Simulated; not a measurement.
# Charge state −1 of H_i (bond centre, by O) in ZnO (P6_3mc), part 2 of 2

One charge state (−1) of a hydrogen interstitial in ZnO (P6_3mc), run in a cell of 72 host atoms with 1 H put in.

Plane-wave PAW DFT, r2SCAN; relaxation and single points of a defect supercell at fixed charge in a uniform background.

So far: Starting point; Relaxation, r2SCAN.

## Step 2: Relaxation, r2SCAN (continued)

Level of this step: plane-wave PAW DFT, r2SCAN; relaxation of all atoms of a defect supercell at fixed charge in a uniform background; PAW set soft_1.

Step by step:

```tsv
step	energy less that of the first step (eV)	largest force component (eV/Å)
1	0.0000	20.9552
2	-3.1443	10.1683
3	-4.6850	5.4490
4	-5.4014	2.5685
5	-5.7219	0.4347
6	-5.8075	0.2767
7	-5.8339	0.2524
8	-5.8272	0.3175
9	-5.8488	0.2028
10	-5.8458	0.5972
11	-5.8499	0.0113
```

Relaxation steps 8, 10 were tried and not accepted.

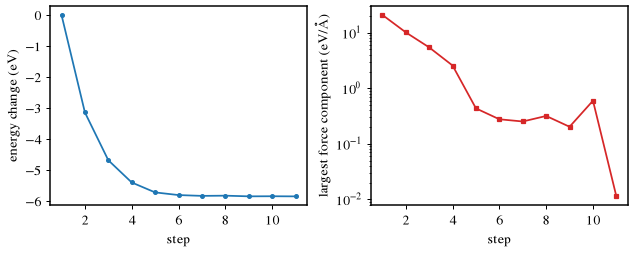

Energy and largest force along the relaxation.

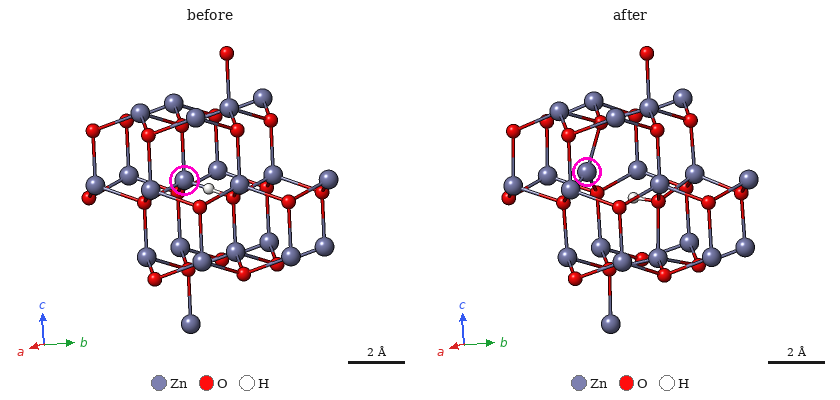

Before and after: the atoms that start within 5 Å of the centre. Zn30, which moves most, is ringed if it is among them.

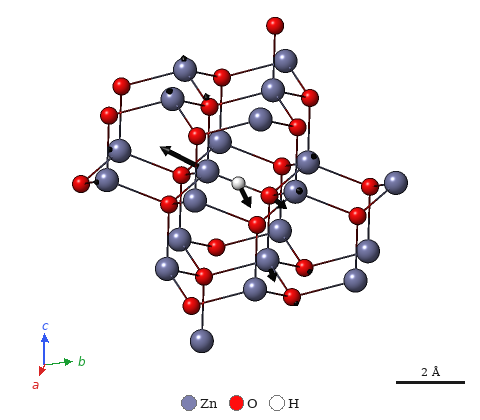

Displacements in the relaxation from the typed sites near the centre, exaggerated, the mean shift taken out; the longest in the cell stands for 0.73 Å.

The atoms that moved most (Å, from the sites as typed, ahead of the random displacement, the mean shift of all atoms taken out):

```tsv
atom	dx	dy	dz	length
Zn30	-0.002	-0.664	0.305	0.730
H73	0.018	0.177	-0.323	0.369
O35	0.012	0.203	-0.138	0.246
Zn33	-0.001	0.080	-0.223	0.237
O32	-0.007	-0.041	0.118	0.125
Zn5	-0.064	-0.020	0.082	0.106
Zn62	0.089	0.042	0.035	0.105
Zn29	0.054	-0.021	0.080	0.099
```

The largest force component ends at 0.0113 eV/Å, within the tolerance of 0.02 eV/Å. The energy fell by 5.85 eV, counted from the randomly displaced start.

Neighbours of H73 at the end:

```tsv
atom	distance (Å)
O35	0.968
Zn30	2.009
Zn33	2.346
Zn62	2.512
Zn38	2.519
O27	2.632
O3	2.655
O28	2.798
```

## Step 3: Levels and charges at this geometry

Defect states can disperse in a cell of this size, so the energy is taken again at a 2×2×2 shifted mesh, on the relaxed structure. This run also reports how far each state near the gap is spread.

The sampling is now a 2×2×2 shifted mesh.

Input file qm1.point/input.yaml:

```yaml
crystal:
  checkpoint: "../qm1.relax.run"
  host: checkpoint
total_charge: -1
basis:
  ecutwfc: 500
  xc_grid: 2
hamiltonian:
  xc: r2scan
  pseudopotentials: { kind: paw, paw: { folder: soft_1 } }
kpoints:
  mp_grid: { grid: [2, 2, 2], shift: [0.5, 0.5, 0.5] }
scf:
  occupations: { method: fermi_dirac, width: 0.01 }
  max_iter: 60
output:
  forces: true
  eigenvalues: true
  charged_corrections:
    epsilon: [5.3, 5.3, 5.34]
    static_epsilon: [10.07, 10.07, 10.93]
    defect_position: [0.5, 0.333333, 0.470078]
  eigenstates: { localisation: true }
  populations: true
  band_densities: [{ bands: [v1, v1] }, { bands: [c1, c1] }]
  write_density: true
  write_potential: true
  volumetric_format: npy
checkpoint:
  read: "../qm1.relax.run"
  write: "../qm1.point.run"
  compress: false
  write_wavefunctions: false
  write_every: 100000
```

The run is started by

```console
$ dft run input.yaml --threads 8 --pin off --max-ram 15073MiB --backend cpu --events-out ev --progress --plain --runs-dir out
```

Numbers of over 12 decimals in the logs are rounded to 6 here.

The program printed:

```text
[...]
crystal.checkpoint: the structure is that of <dir>, a `relax` run, at its step 11: its result, under r2scan at a charge of -1 e; 73 atoms read, 0 with a starting moment; crystal.structure_sha256 for this input is
[...]
Crystal: 73 atoms, lattice volume = 850.248 Å³
Basis set: ecut = 500 eV, 21561 PW (Γ), exchange–correlation on 144×144×160 points (8 copies of the dense FFT grid, shifted against one another)
Bands: 398, of which v1, the nominal top of the filled ones, is band 325 counted from 1 (324 counted from 0)
Symmetry: 1 space group operations
[...]
k-points: 4 of 8 (time reversal used)
[...]
Stability of the state it starts from, as read at its close in the unpolarized treatment: not read negative (Ritz values of 1 − χ₀K, real part plus size of imaginary part, from 1.1 to 1.1, by its mixing steps under no symmetry)
[...]
SCF iter   7: F=-140222.760736 eV  HF=-140222.760736 eV  |F-HF|=2.47e-8  |Δ(HF+E_count)|=   1.31e-9  Δρ=3.63e-6  dr2=7.90e-8  dr2_τ=5.55e-9  ethr=1.54e-11  ⟨swp⟩=12.2  Hψ=14578  notcnv=0
SCF 1 converged in 7 iterations: F = -140222.760736 eV  dr2 = 7.90e-8
[...]
SCF converged after 7 iterations
Free energy (F): -140222.760736 eV
[...]
Internal energy: -140222.760736 eV  (E = F + TS)
E sigma→0 (E₀):  -140222.760736 eV
Fermi energy:    9.843499 eV
[...]
--- Forces (eV/Å), atoms counted from 1 ---
  atom   1  Zn    -0.01722167    -0.00514385    -0.01985375
  atom   2  Zn     0.00175149    -0.00385534     0.00471817
  atom   3  O      0.03830866     0.01439944     0.01776162
  [... 23 atoms left out ...]
  atom  27  O     -0.06464427    -0.00258272     0.01502134
  atom  28  O      0.00507080    -0.01307336     0.02030193
  [... 1 atom left out ...]
  atom  30  Zn     0.02500301    -0.00284665     0.01211197
  [... 1 atom left out ...]
  atom  32  O      0.01576166    -0.01928005    -0.04222638
  atom  33  Zn    -0.00209378     0.02099958    -0.01392503
  [... 1 atom left out ...]
  atom  35  O     -0.03109595    -0.06325103     0.01640434
  [... 2 atoms left out ...]
  atom  38  Zn     0.00276522     0.01468622     0.00831927
  [... 23 atoms left out ...]
  atom  62  Zn     0.01001664    -0.00150668     0.00776416
  [... 10 atoms left out ...]
  atom  73  H      0.00842662     0.05887598    -0.02637925
  max |Σ_I F_I| component: 2.64e-3 eV/Å
[...]
F Makov-Payne    = n/a  (the rows are of the electrons' constant alone; dft place-levels tells what screens the charge)
[...]
--- Band table (eV) ---
[...]
[... further k-points left out ...]
--- Löwdin populations: 73 sites ---
  site symbol       q [e]
     0     Zn     10.5473
     1     Zn     10.5438
     2      O      7.3115
  [... 23 atoms left out ...]
    26      O      7.3111
    27      O      7.3258
  [... 1 atom left out ...]
    29     Zn     10.6313
  [... 1 atom left out ...]
    31      O      7.3164
    32     Zn     10.5444
  [... 1 atom left out ...]
    34      O      7.0250
  [... 2 atoms left out ...]
    37     Zn     10.5495
  [... 23 atoms left out ...]
    61     Zn     10.5473
  [... 10 atoms left out ...]
    72      H      0.6970
  spilling = 0.009298 (of n_electrons = 650.000000)
--- Band densities, each state counted as filled ---
  window                                       electrons  max residual (eV)  cut levels
  bands: [v1, v1]                               2.000000             2.0e-9           0
  bands: [c1, c1]                               2.000000             3.8e-4           0
```

Wall time 2.2 min (8 threads of Arm Neoverse V1, shared host); peak memory 7.6 GiB.

Under r2SCAN at a 2×2×2 shifted mesh the largest force component on this structure is 0.06 eV/Å.

States next to the filling edge at the first k-point, on the run's own zero (eigenstates.tsv). The participation number counts the atoms that a state is spread over, of 73; bands count from 0.

```tsv
spin	band	energy (eV)	occupation	participation	largest share on	share
both	319	6.534	2.00	49.4	O44	0.03
both	320	6.542	2.00	52.4	O44	0.04
both	321	6.549	2.00	54.8	O31	0.04
both	322	6.679	2.00	57.9	O51	0.03
both	323	6.760	2.00	54.7	O23	0.03
both	324	9.466	2.00	69.4	Zn30	0.03
both	325	10.259	0.00	51.1	Zn30	0.06
both	326	10.415	0.00	59.8	Zn45	0.03
both	327	10.628	0.00	68.4	H73	0.02
both	328	11.227	0.00	55.4	Zn30	0.03
both	329	11.342	0.00	58.8	O55	0.03
```

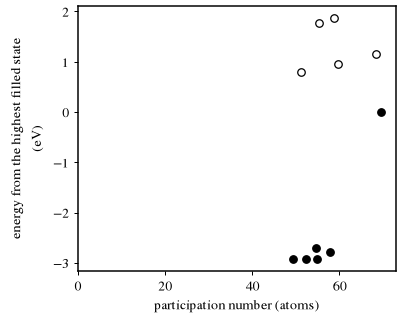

States next to the filling edge at the first k-point: energy against spread. Filled marks are occupied, open marks empty.

Under r2SCAN at the first k-point of a 2×2×2 shifted mesh, the highest filled state is spread over 69 of 73 atoms, and the lowest empty one, 0.79 eV above it, is spread over 51 of 73 atoms.

Valence electrons by atom (Löwdin), nearest atoms first, with the excess over far atoms of the same element, which can also hold differences between inequivalent host sites (the log counts sites from 0):

```tsv
atom	distance from the centre (Å)	electrons	excess
H73	0.37	0.697	-
O35	1.23	7.025	-0.302
Zn30	1.71	10.631	0.085
O3	2.52	7.312	-0.016
O27	2.53	7.311	-0.016
Zn38	2.57	10.550	0.003
Zn62	2.59	10.547	0.001
O32	2.60	7.316	-0.011
```

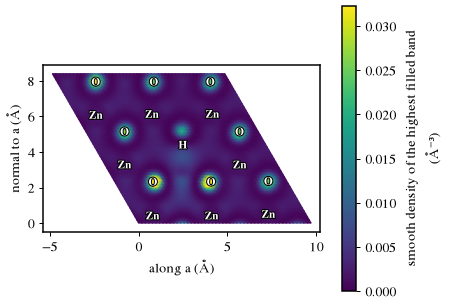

Smooth density of the highest filled band in the ab plane at fractional z = 0.470, through the centre, with atoms of O and Zn and H within 0.45 Å of it.

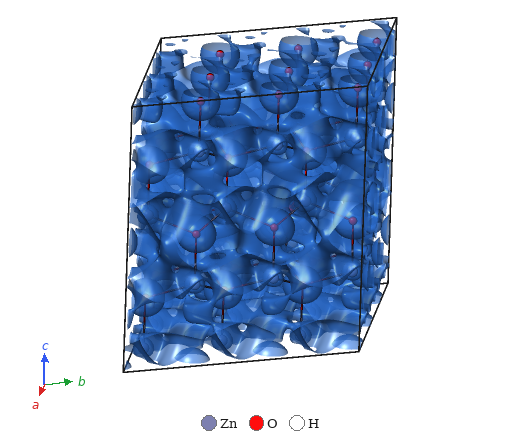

Surface of smooth density of the highest filled band = 0.0019 Å⁻³, which holds about 70 % of the integral of its size.

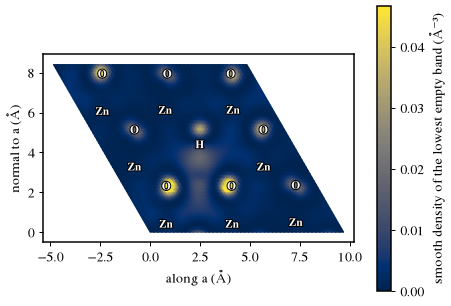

Smooth density of the lowest empty band in the ab plane at fractional z = 0.470, through the centre, with atoms of O and Zn and H within 0.45 Å of it.

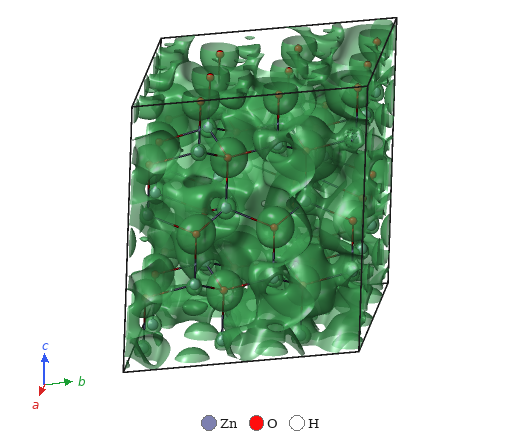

Surface of smooth density of the lowest empty band = 0.002 Å⁻³, which holds about 70 % of the integral of its size.

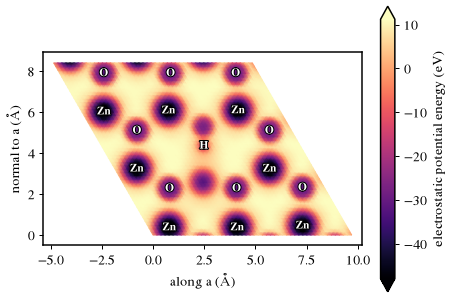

Electrostatic potential energy in the ab plane at fractional z = 0.470, through the centre, with atoms of O and Zn and H within 0.45 Å of it. With pseudopotentials it is smooth inside the atoms' cores, unlike the true potential.

From the caveats of place-levels on the r2SCAN run of this state at a 2×2×2 shifted mesh, each cut to its opening words:

- charge −1: it parts from the run at its places by a charge that spreads by about 3.3 Å along one vector (1.5 Å or more is wide), by its potential at epsilon [5.3, 5.3, [...]
- charge −1: a band-filling correction moves a carrier to the host's band edge, which changes its energy by -1.835 eV
- charge −1: its alignment with the host at atomic sites is doubtful: the mean over the far sites moves by -0.0639 eV from their farther parts to their nearer, more than [...]

## Step 4: Results

```json
{
 "charge": "−1",
 "total moment": "none, the run has no spin polarisation",
 "energy gained in the first finished relaxation of this state as set up": "5.85 eV, from the start as set up",
 "largest displacement from the places given at the start": "0.73 Å",
 "neighbours of H73": "O 0.97, Zn 2.01, Zn 2.35, Zn 2.51, Zn 2.52, O 2.63, O 2.65 Å",
 "highest filled state at the first k-point": "spread over 69 of 73 atoms",
 "lowest empty state at the first k-point": "0.79 eV above it, spread over 51 of 73 atoms"
}
```

In words: At charge −1 the cell relaxes by 5.85 eV from its start (a figure that depends in part on that start) in its first finished relaxation; after the last one (r2SCAN) atoms stand up to 0.73 Å from the places given at the start; at the first k-point the highest filled state is spread over 69 of 73 atoms and the lowest empty one lies 0.79 eV above it. place-levels (r2SCAN) holds charge −1 at 0 μB (lowest) and 2 μB (0.99 eV over the lowest), and puts (0/−1) at 1.26 eV (with band filling) above the valence top, with a gap of 1.23 eV. The energy fell by 5.850 eV from the randomly displaced start; against the sites as typed, Zn30 ends farthest off, by 0.73 Å, once the mean shift is taken out. Against a neutral run at the same places, place-levels reads the difference in charge as wide (3.29 Å where it is widest against the cell, wide from 1.46 Å); the carrier so read can be that of either run. Under r2SCAN at a 2×2×2 shifted mesh, the place-levels run that reads this state adds a band-filling term of -1.83 eV, which it does where it finds carriers beyond a band edge of the host. What this leaves open: r2SCAN makes the gap too small and tends to spread out bound carriers.

[Logs are printed without paths, hosts, clocks, repeated set-up lines and the standing remarks that a program may print on its own settings, such as how far it seeks lower states.]

[Hosts, paths, dates, database ids (printed as entryN), source tags and the programs' standing remarks are cut or masked in the printed files.]

[A defect's name tells the site on which it was built; relaxed atoms can leave that site.]

[For some hosts the program warned that the k-mesh of the response run may be too coarse for force constants and the static dielectric constant; such warnings are not shown here.]
